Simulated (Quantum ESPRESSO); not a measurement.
# B K edge of Be2B (Fm-3m): cell size and cost

How large a supercell does the B K edge of Be2B (Fm-3m) need, and what does it cost? The absorber has 8 Be at 2.02 Å (cubic, site symmetry m-3m).

The runs were made apart and are set side by side; the one with the holes farthest apart serves as the reference. All curves get a further Gaussian of 1.5 eV full width, so that line shapes and meshes matter less.

### Step 1. Cost and result by level

| run | hole distance (Å) | k mesh | core time | raw zero (eV) | zero less the added terms (eV) | r.m.s. from the reference after the best shift (%) |
| --- | --- | --- | --- | --- | --- | --- |
| XSpectra LDA, 18 atoms | 5.7 | 6×6×6 | 29 min | 189.1 | 183.5 | 5 |
| XSpectra LDA, 24 atoms | 6.6 | 6×6×6 | 27 min | 189.0 | 183.4 | - |

Times are from shared hosts. The zero: total-energy differences, less 5.6 eV, the free-atom term for the hole's spin; LDA puts this hole about 2 eV below PBE, itself good to a few eV.

```
E (eV)  XSpectra LDA, 18 atoms  XSpectra LDA, 24 atoms
  -2.0                    0.07                    0.07
  -0.5                    0.30                    0.26
   1.0                    0.54                    0.50
   2.5                    0.30                    0.29
   4.0                    0.40                    0.41
   5.5                    0.98                    1.00
   7.0                    1.17                    1.23
   8.5                    1.50                    1.40
  10.0                    1.77                    1.72
  11.5                    1.70                    1.80
  13.0                    1.54                    1.59
  14.5                    1.20                    1.18
  16.0                    0.84                    0.84
  17.5                    0.63                    0.64
  19.0                    0.56                    0.55
  20.5                    0.46                    0.47
  22.0                    0.44                    0.45
  23.5                    0.52                    0.53
  25.0                    0.54                    0.54
  26.5                    0.49                    0.49
  28.0                    0.43                    0.43
  29.5                    0.42                    0.42
  31.0                    0.49                    0.49
```

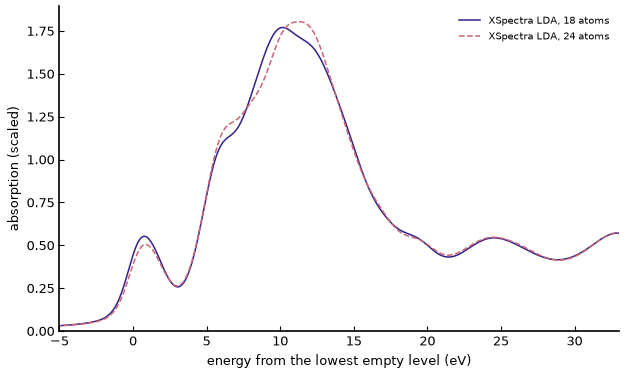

The spectra after the common broadening.

### Step 2. Reading

The smallest cell differs from the reference by 5 % r.m.s. after a shift of 0.0 eV, so it already gives the shape. Its highest intensity below 16 eV lies at 10.2 eV against 11.2 eV. Whether the reference itself is converged wasn't tested.

 Lifetime broadening is put in by hand, and intensities beyond about 20 eV depend on it. Some cells keep the holes under 6.5 Å apart, so shapes are probably not fully converged. The structures are entries of the Crystallography Open Database, used as given.

Source: calculation with Quantum ESPRESSO.

Wall times in the study that this comes from, which may hold more runs than are used here (LDA, Be2B), on shared hosts:

| program | run | atoms | k-mesh | cutoff | core hole | hardware | runs | wall time |
| --- | --- | --- | --- | --- | --- | --- | --- | --- |
| Quantum ESPRESSO's pw.x | SCF | 3 | 10×10×10 | 57 Ry | – | 4 MPI ranks of Arm Neoverse V1 | 1 | 3.3 s |
| Quantum ESPRESSO's pw.x | SCF | 24 | 5×5×5 | 57 Ry | – | 4 MPI ranks of Arm Neoverse V1 | 1 | 84 s |
| Quantum ESPRESSO's ld1.x | pseudopotential | 24 | – | – | XCH | 1 thread of Arm Neoverse V1 | 1 | 0.66 s |
| Quantum ESPRESSO's pw.x | SCF | 24 | 5×5×5 | 57 Ry | XCH | 4 MPI ranks of Arm Neoverse V1 | 2 | 80 to 81 s each |
| Quantum ESPRESSO's xspectra.x | absorption spectrum | 24 | 6×6×6 | 57 Ry | XCH | 4 MPI ranks of Arm Neoverse V1 | 1 | 5.4 min |
| Quantum ESPRESSO's pw.x | SCF | 3 | 10×10×10 | 57 Ry | – | 4 MPI ranks of Intel Xeon Platinum 8488C (Sapphire Rapids) | 1 | 3.2 s |
| Quantum ESPRESSO's pw.x | SCF | 18 | 5×5×5 | 57 Ry | – | 4 MPI ranks of Intel Xeon Platinum 8488C (Sapphire Rapids) | 1 | 63 s |
| Quantum ESPRESSO's ld1.x | pseudopotential | 18 | – | – | XCH | 1 thread of Intel Xeon Platinum 8488C (Sapphire Rapids) | 1 | 0.76 s |
| Quantum ESPRESSO's pw.x | SCF | 18 | 5×5×5 | 57 Ry | XCH | 4 MPI ranks of Intel Xeon Platinum 8488C (Sapphire Rapids) | 1 | 69 s |
| Quantum ESPRESSO's xspectra.x | absorption spectrum | 18 | 6×6×6 | 57 Ry | XCH | 4 MPI ranks of Intel Xeon Platinum 8488C (Sapphire Rapids) | 1 | 6.1 min |

Each time is that of one step. Some steps read the files of earlier runs, which need not all be listed here.

[Logs are printed without paths, hosts, clocks, repeated set-up lines and the standing remarks that a program may print on its own settings, such as how far it seeks lower states.]

[Hosts, paths, dates, database ids (printed as entryN), source tags and the programs' standing remarks are cut or masked in the printed files.]

[This study's Quantum ESPRESSO runs used version 7.5.]
